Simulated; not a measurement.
**Molecular dynamics, with input and output: CH7F2NSi2 (part 1 of 2)**

System: CH7F2NSi2.
Method: RKS r2SCAN-d4/6-31G*.

The geometry comes from this level: PBE0-D4/def2-TZVP. Figures and captions count atoms from 1; the log counts them from 0 in places.

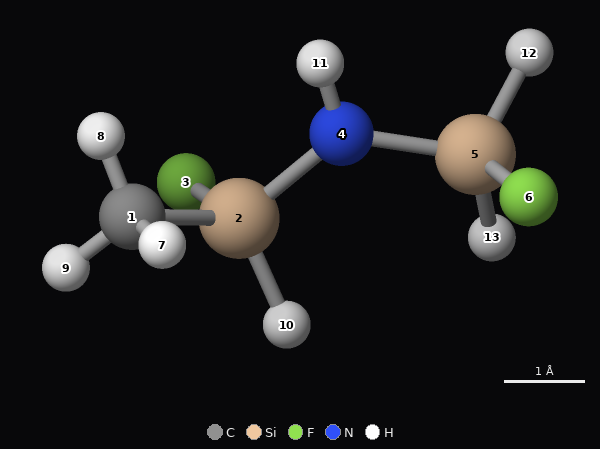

**Figure 1.** The structure as given in the input (ball-and-stick view, seen at a tilt; atoms are numbered from 1 in the order of the input).

### The input
```yaml
crystal:
  periodic: [false, false, false]
  atoms:
    - {symbol: C, position_ang: [-0.544271, -1.754905, 1.285397]}
    - {symbol: Si, position_ang: [0.604601, -0.698045, 0.292527]}
    - {symbol: F, position_ang: [1.531969, -1.686713, -0.563971]}
    - {symbol: N, position_ang: [-0.253887, 0.365200, -0.749707]}
    - {symbol: Si, position_ang: [0.100736, 1.998151, -1.111330]}
    - {symbol: F, position_ang: [-0.751646, 3.004011, -0.203371]}
    - {symbol: H, position_ang: [-1.167464, -1.139312, 1.938012]}
    - {symbol: H, position_ang: [-1.202050, -2.336102, 0.633111]}
    - {symbol: H, position_ang: [0.015379, -2.458628, 1.905631]}
    - {symbol: H, position_ang: [1.513799, 0.138883, 1.107978]}
    - {symbol: H, position_ang: [-1.078531, -0.015848, -1.194642]}
    - {symbol: H, position_ang: [-0.274832, 2.300101, -2.510553]}
    - {symbol: H, position_ang: [1.526499, 2.248507, -0.814182]}
basis:
  gaussian: {orbitals: "6-31G*"}
hamiltonian: {xc: {name: r2SCAN}, dispersion: d4}
md: {timestep: 1 fs, n_steps: 30, ensemble: nve, temperature: 700, initial_velocities: maxwell_boltzmann, seed: 485}
```

Run as:
```bash
dft run in.yaml --threads 2 --pin off --events-out ev --progress --plain --max-ram 32768MiB --backend cpu
```

### Output
```
Functional definition: r2SCAN
  name "r2SCAN"
  cite "Furness, Kaplan, Ning, Perdew & Sun, J. Phys. Chem. Lett. 11, 8208 (2020) doi:10.1021/acs.jpclett.0c02405"
  cite "Furness, Kaplan, Ning, Perdew & Sun, J. Phys. Chem. Lett. 11, 9248 (2020) doi:10.1021/acs.jpclett.0c03077"
  parent r2scan
  parameter k0 = 0.174
  parameter k1 = 0.065
  parameter a1 = 4.9479
  exchange = r2scan_x(k0 = k0, k1 = k1, a1 = a1)
  correlation = r2scan_c
1323 factors; their error is unknown
mean field evaluation 1: about -23817.6804 eV, gradient 7.7e1 eV
mean field evaluation 2: about -23801.2159 eV, gradient 1.1e2 eV
mean field evaluation 4: about -23828.9654 eV, gradient 6.4e0 eV
mean field evaluation 8: about -23829.0514 eV, gradient 1.3e-1 eV
mean field evaluation 16: about -23828.9490 eV, gradient 3.6e-4 eV
mean field -23828.94903661 eV, -875.6977252537 hartree, gradient 4.8e-5 eV, S^2 0.000000; 0 other end points of the search recorded, 0 dependent functions left out
the calculation of the forces begins
reference -23828.94904890 eV, -875.6977257052 hartree; 33, 33 occupied and 79, 79 virtual orbitals, 1323 factors
md step     0: t =     0.00 fs  T =   700.0 K  F+E_penalty+E_count = -23829.02290598 eV  E_kin = 0.995302 eV  conserved = -23828.02760399 eV  (27 SCF iters)
these checks for a lower state are left out or cut short: starts, cluster_reference, orbital_swaps, neighbouring_geometries, increment
1323 factors; their error is unknown
mean field -23828.89186046 eV, -875.6956240687 hartree, gradient 1.6e-5 eV, S^2 0.000000; 0 other end points of the search recorded, 0 dependent functions left out
the calculation of the forces begins
reference -23828.89187274 eV, -875.6956245203 hartree; 33, 33 occupied and 79, 79 virtual orbitals, 1323 factors
md step     1: t =     1.00 fs  T =   662.0 K  F+E_penalty+E_count = -23828.96591208 eV  E_kin = 0.941214 eV  conserved = -23828.02469856 eV  (29 SCF iters, 3 dispersion substeps)
[... from here on the SCF iterations and repeated set-up lines of each step are left out, up to the last step ...]
md step     2: t =     2.00 fs  T =   573.8 K  F+E_penalty+E_count = -23828.83568682 eV  E_kin = 0.815927 eV  conserved = -23828.01976018 eV  (30 SCF iters, 3 dispersion substeps)
md step     3: t =     3.00 fs  T =   484.1 K  F+E_penalty+E_count = -23828.70585797 eV  E_kin = 0.688373 eV  conserved = -23828.01748528 eV  (29 SCF iters, 3 dispersion substeps)
md step     4: t =     4.00 fs  T =   418.8 K  F+E_penalty+E_count = -23828.61335304 eV  E_kin = 0.595523 eV  conserved = -23828.01783045 eV  (29 SCF iters, 3 dispersion substeps)
md step     5: t =     5.00 fs  T =   376.9 K  F+E_penalty+E_count = -23828.55473227 eV  E_kin = 0.535883 eV  conserved = -23828.01884887 eV  (29 SCF iters, 3 dispersion substeps)
md step     6: t =     6.00 fs  T =   348.2 K  F+E_penalty+E_count = -23828.51455505 eV  E_kin = 0.495115 eV  conserved = -23828.01944013 eV  (30 SCF iters, 3 dispersion substeps)
md step     7: t =     7.00 fs  T =   326.1 K  F+E_penalty+E_count = -23828.48316405 eV  E_kin = 0.463671 eV  conserved = -23828.01949339 eV  (30 SCF iters, 3 dispersion substeps)
md step     8: t =     8.00 fs  T =   308.2 K  F+E_penalty+E_count = -23828.45814012 eV  E_kin = 0.438243 eV  conserved = -23828.01989715 eV  (30 SCF iters, 3 dispersion substeps)
md step     9: t =     9.00 fs  T =   290.3 K  F+E_penalty+E_count = -23828.43324904 eV  E_kin = 0.412745 eV  conserved = -23828.02050446 eV  (31 SCF iters, 3 dispersion substeps)
md step    10: t =    10.00 fs  T =   270.6 K  F+E_penalty+E_count = -23828.40370078 eV  E_kin = 0.384719 eV  conserved = -23828.01898187 eV  (31 SCF iters, 3 dispersion substeps)
md step    11: t =    11.00 fs  T =   266.3 K  F+E_penalty+E_count = -23828.39501147 eV  E_kin = 0.378657 eV  conserved = -23828.01635400 eV  (31 SCF iters, 3 dispersion substeps)
md step    12: t =    12.00 fs  T =   300.2 K  F+E_penalty+E_count = -23828.44413969 eV  E_kin = 0.426903 eV  conserved = -23828.01723623 eV  (30 SCF iters, 3 dispersion substeps)
md step    13: t =    13.00 fs  T =   363.7 K  F+E_penalty+E_count = -23828.53814667 eV  E_kin = 0.517176 eV  conserved = -23828.02097080 eV  (31 SCF iters, 3 dispersion substeps)
md step    14: t =    14.00 fs  T =   421.1 K  F+E_penalty+E_count = -23828.62225057 eV  E_kin = 0.598771 eV  conserved = -23828.02347969 eV  (31 SCF iters, 3 dispersion substeps)
md step    15: t =    15.00 fs  T =   445.5 K  F+E_penalty+E_count = -23828.65700522 eV  E_kin = 0.633402 eV  conserved = -23828.02360316 eV  (30 SCF iters, 3 dispersion substeps)
md step    16: t =    16.00 fs  T =   433.6 K  F+E_penalty+E_count = -23828.63881999 eV  E_kin = 0.616550 eV  conserved = -23828.02227038 eV  (31 SCF iters, 3 dispersion substeps)
md step    17: t =    17.00 fs  T =   399.0 K  F+E_penalty+E_count = -23828.58772542 eV  E_kin = 0.567328 eV  conserved = -23828.02039710 eV  (30 SCF iters, 3 dispersion substeps)
md step    18: t =    18.00 fs  T =   361.6 K  F+E_penalty+E_count = -23828.53279125 eV  E_kin = 0.514102 eV  conserved = -23828.01868911 eV  (29 SCF iters, 3 dispersion substeps)
md step    19: t =    19.00 fs  T =   339.9 K  F+E_penalty+E_count = -23828.50100931 eV  E_kin = 0.483224 eV  conserved = -23828.01778569 eV  (30 SCF iters, 3 dispersion substeps)
md step    20: t =    20.00 fs  T =   342.8 K  F+E_penalty+E_count = -23828.50611477 eV  E_kin = 0.487446 eV  conserved = -23828.01866854 eV  (31 SCF iters, 3 dispersion substeps)
md step    21: t =    21.00 fs  T =   359.6 K  F+E_penalty+E_count = -23828.53289126 eV  E_kin = 0.511330 eV  conserved = -23828.02156136 eV  (31 SCF iters, 3 dispersion substeps)
md step    22: t =    22.00 fs  T =   360.9 K  F+E_penalty+E_count = -23828.53691563 eV  E_kin = 0.513217 eV  conserved = -23828.02369817 eV  (30 SCF iters, 3 dispersion substeps)
md step    23: t =    23.00 fs  T =   325.1 K  F+E_penalty+E_count = -23828.48520743 eV  E_kin = 0.462288 eV  conserved = -23828.02291910 eV  (30 SCF iters, 3 dispersion substeps)
md step    24: t =    24.00 fs  T =   259.6 K  F+E_penalty+E_count = -23828.38928441 eV  E_kin = 0.369142 eV  conserved = -23828.02014255 eV  (30 SCF iters, 3 dispersion substeps)
md step    25: t =    25.00 fs  T =   194.5 K  F+E_penalty+E_count = -23828.29367159 eV  E_kin = 0.276551 eV  conserved = -23828.01712032 eV  (30 SCF iters, 3 dispersion substeps)
md step    26: t =    26.00 fs  T =   161.9 K  F+E_penalty+E_count = -23828.24612691 eV  E_kin = 0.230209 eV  conserved = -23828.01591792 eV  (30 SCF iters, 3 dispersion substeps)
md step    27: t =    27.00 fs  T =   173.5 K  F+E_penalty+E_count = -23828.26455736 eV  E_kin = 0.246712 eV  conserved = -23828.01784557 eV  (31 SCF iters, 3 dispersion substeps)
md step    28: t =    28.00 fs  T =   211.6 K  F+E_penalty+E_count = -23828.32138177 eV  E_kin = 0.300839 eV  conserved = -23828.02054247 eV  (30 SCF iters, 3 dispersion substeps)
md step    29: t =    29.00 fs  T =   250.9 K  F+E_penalty+E_count = -23828.37798585 eV  E_kin = 0.356770 eV  conserved = -23828.02121543 eV  (31 SCF iters, 3 dispersion substeps)
these checks for a lower state are left out or cut short: starts, cluster_reference, orbital_swaps, neighbouring_geometries, increment
1323 factors; their error is unknown
mean field -23828.34737585 eV, -875.6756146286 hartree, gradient 7.2e-6 eV, S^2 0.000000; 0 other end points of the search recorded, 0 dependent functions left out
the calculation of the forces begins
reference -23828.34738817 eV, -875.6756150812 hartree; 33, 33 occupied and 79, 79 virtual orbitals, 1323 factors
1323 factors; their error is unknown
mean field evaluation 256: about -23828.4487 eV, gradient 6.9e-1 eV
mean field -23828.34737585 eV, -875.6756146286 hartree, gradient 1.1e-5 eV, S^2 0.000000; 1 other end points of the search recorded, 0 dependent functions left out
the calculation of the forces begins
reference -23828.34738817 eV, -875.6756150812 hartree; 33, 33 occupied and 79, 79 virtual orbitals, 1323 factors
md step    30: t =    30.00 fs  T =   281.3 K  F+E_penalty+E_count = -23828.42136292 eV  E_kin = 0.399927 eV  conserved = -23828.02143640 eV  (30 SCF iters, 3 dispersion substeps)
```

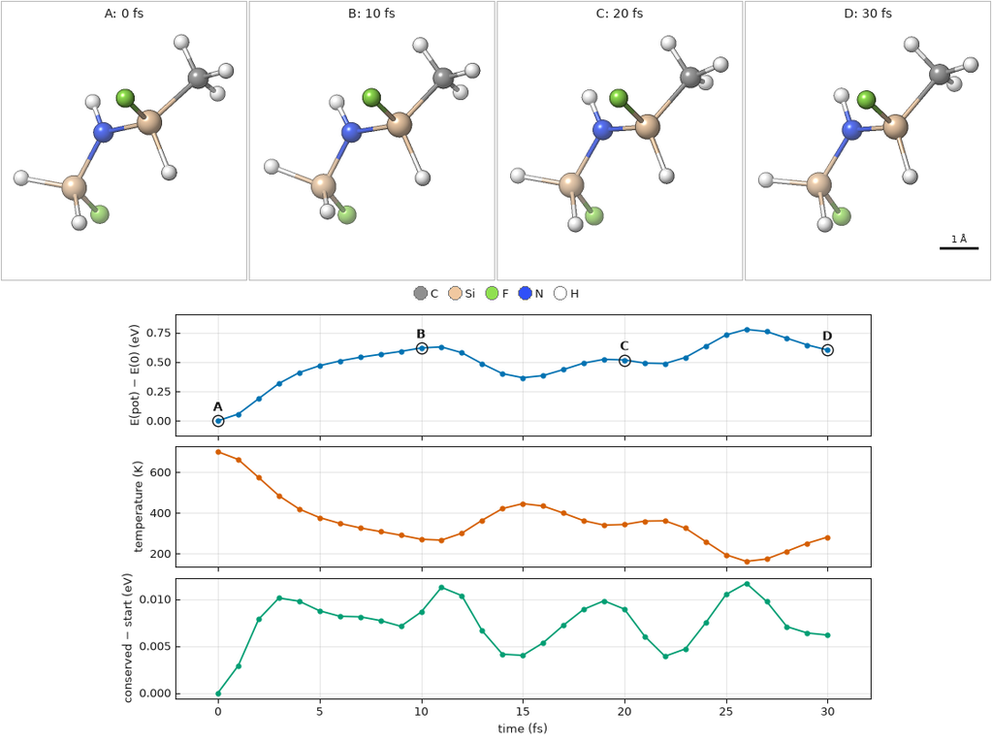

**Figure 2.** Frames of the molecular dynamics (ball-and-stick, seen at an oblique angle) above the curves, on which the letters mark them. The trajectory kept here has 31 frames over 30 fs. The temperature starts at 700 K, ranges from 162 to 700 K and averages 306 K over the second half. The potential energy ends 0.602 eV above its first value. The conserved quantity stays within 0.012 eV. After an unweighted best fit of the last frame on the first, the root-mean-square displacement is 0.19 Å, and H8 has moved furthest (0.34 Å).

```
Total energy: -23828.42137524 eV, -875.6783340558 hartree
Atom 0 at    -0.602680    -1.821952     1.191473 Å, force     2.319526     0.634129    -0.581983 eV/Å
Atom 1 at     0.685300    -0.635199     0.372472 Å, force    -1.730182    -1.222494     0.564987 eV/Å
Atom 2 at     1.461097    -1.594488    -0.623850 Å, force     1.144845    -0.924194    -0.557755 eV/Å
Atom 3 at    -0.323311     0.294599    -0.648371 Å, force     1.037465     2.051981     0.138846 eV/Å
Atom 4 at     0.084543     1.915946    -1.111385 Å, force    -0.284859     0.986900     0.792792 eV/Å
Atom 5 at    -0.696471     3.052977    -0.248154 Å, force    -0.283531    -0.416033     0.040996 eV/Å
Atom 6 at    -1.363247    -1.270222     1.686935 Å, force    -1.094222     0.450514     0.224937 eV/Å
Atom 7 at    -0.901703    -2.327034     0.269028 Å, force    -0.613304    -0.241016     0.195487 eV/Å
Atom 8 at    -0.186767    -2.543911     1.884302 Å, force     0.155031    -0.366975     0.122630 eV/Å
Atom 9 at     1.654822     0.196826     1.050414 Å, force     0.284676     0.418237     0.536889 eV/Å
Atom 10 at    -0.957101    -0.293644    -1.133589 Å, force    -0.991269    -0.246710    -0.762803 eV/Å
Atom 11 at    -0.231639     2.331961    -2.479439 Å, force    -0.090889    -0.444237    -0.564656 eV/Å
Atom 12 at     1.477697     2.301870    -0.754556 Å, force     0.146713    -0.680102    -0.150367 eV/Å
Dipole moment:    -0.118992    -0.368641     0.025545 e Å
```

### Trajectory as extended XYZ (Å, eV, eV/Å), 16 of the 31 frames kept, from step=0 to step=30
```
13
Properties=species:S:1:pos:R:3:forces:R:3 step=0 time_fs=0.0 energy=-23829.02291 temperature=700.0
C    -0.5443   -1.7549    1.2854   -0.0176   0.0488   0.0004
Si    0.6046   -0.6980    0.2925    0.1088   0.1381   0.2993
F     1.5320   -1.6867   -0.5640    0.3263  -0.3681  -0.2918
N    -0.2539    0.3652   -0.7497   -0.0803  -0.0333  -0.0483
Si    0.1007    1.9982   -1.1113    0.2594   0.1330  -0.1645
F    -0.7516    3.0040   -0.2034   -0.2847   0.3451   0.2807
H    -1.1675   -1.1393    1.9380   -0.1026   0.0413   0.0991
H    -1.2021   -2.3361    0.6331   -0.0968  -0.0869  -0.0536
H     0.0154   -2.4586    1.9056    0.0396  -0.1028   0.0842
H     1.5138    0.1389    1.1080   -0.0086   0.0769   0.0545
H    -1.0785   -0.0158   -1.1946   -0.2268  -0.1114  -0.1215
H    -0.2748    2.3001   -2.5106    0.0000  -0.0275  -0.1075
H     1.5265    2.2485   -0.8142    0.0831  -0.0532  -0.0310
13
Properties=species:S:1:pos:R:3:forces:R:3 step=2 time_fs=2.0 energy=-23828.83569 temperature=573.8
C    -0.5432   -1.7539    1.2664   -0.0195   0.5021   0.8980
Si    0.6115   -0.6908    0.3091   -0.7139  -0.4133  -0.9781
F     1.5226   -1.6842   -0.5739    0.2743  -0.1558  -0.0963
N    -0.2557    0.3734   -0.7540    0.7611  -0.3633   0.9279
Si    0.0929    1.9894   -1.1037    1.7192   0.0501  -0.4022
F    -0.7476    3.0036   -0.2083   -0.2889   0.5807   0.3480
H    -1.1542   -1.0982    1.9480    0.1486  -0.7144  -0.7106
H    -1.1402   -2.3209    0.5443   -0.3302  -0.0840   0.3272
H     0.0249   -2.4439    1.9145   -0.2235  -0.0082  -0.2456
H     1.4563    0.1216    1.1110    0.8466   0.7979   0.7217
H    -1.0484    0.0041   -1.2179   -1.0443  -0.5893  -0.5522
H    -0.2771    2.1944   -2.5213   -0.0219   0.2787  -0.0654
H     1.6077    2.1559   -0.8210   -1.1074   0.1188  -0.1723
13
Properties=species:S:1:pos:R:3:forces:R:3 step=4 time_fs=4.0 energy=-23828.61335 temperature=418.8
C    -0.5423   -1.7515    1.2501    0.1335   0.3539   0.8568
Si    0.6175   -0.6841    0.3243   -0.8754  -0.4760  -1.6474
F     1.5138   -1.6819   -0.5839    0.2215   0.0678   0.1249
N    -0.2557    0.3804   -0.7560   -0.2033  -1.4820   0.8100
Si    0.0874    1.9807   -1.0967    2.3439   0.0036  -0.8812
F    -0.7440    3.0044   -0.2125   -0.2784   0.7413   0.3744
H    -1.1366   -1.0827    1.9325   -0.0952  -0.8033  -0.8161
H    -1.0904   -2.3086    0.4682   -0.3564   0.0368   0.7527
H     0.0264   -2.4298    1.9145   -0.3091  -0.0721  -0.3788
H     1.4294    0.1333    1.1402    1.0251   0.9060   0.7932
H    -1.0530    0.0039   -1.2592   -0.0578  -0.2098   0.0804
H    -0.2801    2.0993   -2.5342   -0.0044   0.5386   0.0949
H     1.6484    2.0680   -0.8341   -1.5440   0.3953  -0.1638
```

Time and hardware: the run behind this (13 atoms in its input) took 1.8 min of wall time on 2 threads of AMD EPYC 7R13. The host was shared, so the time is rough. The program was a development build.
